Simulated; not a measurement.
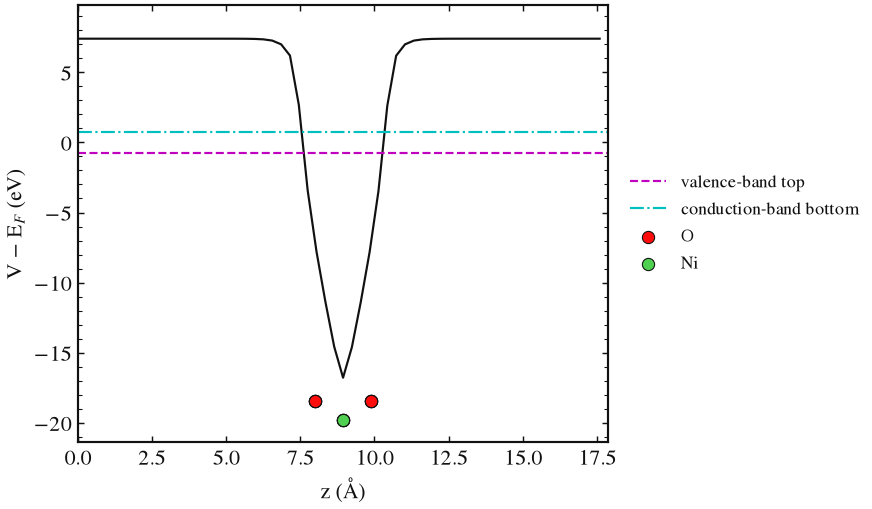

Plane-averaged electrostatic potential energy of an electron across the slab; circles at the bottom mark the heights of the atoms (positions after relaxation).

The material is a (001) slab cut from NiO2 (C2/m), ended by O planes, 12 atoms in the cell; a = 5.63 Å, b = 5.63 Å, c = 17.88 Å, α = 90.00°, β = 90.00°, γ = 120.00°.

Level of theory: DFT PBE+D3(BJ), scalar-relativistic, plane waves, PAW, no spin polarisation, 3×3×1 k mesh, 420 eV cutoff, Gaussian smearing of 0.05 eV.

Q: What are the ionisation potential and the electron affinity of the slab?

A: From the vacuum level at the right face the ionisation potential is 8.12 eV and the electron affinity 6.68 eV; the left face gives the same. The slab's gap, their difference before rounding, is 1.44 eV. The two vacuum levels agree, so the slab has no net dipole along its normal.

Q: How thick are slab and vacuum?

A: The outermost atoms are 1.9 Å apart, which leaves 16.0 Å of vacuum in a cell 17.9 Å high.

Run time: a run of the PBE+D3(BJ) relaxation behind this (12 atoms in its input) took 4.7 s of wall time on 4 threads of Intel Xeon 6975P-C (Granite Rapids), with a peak memory of 0.99 GiB. The host was shared with other jobs. The program was a development build.
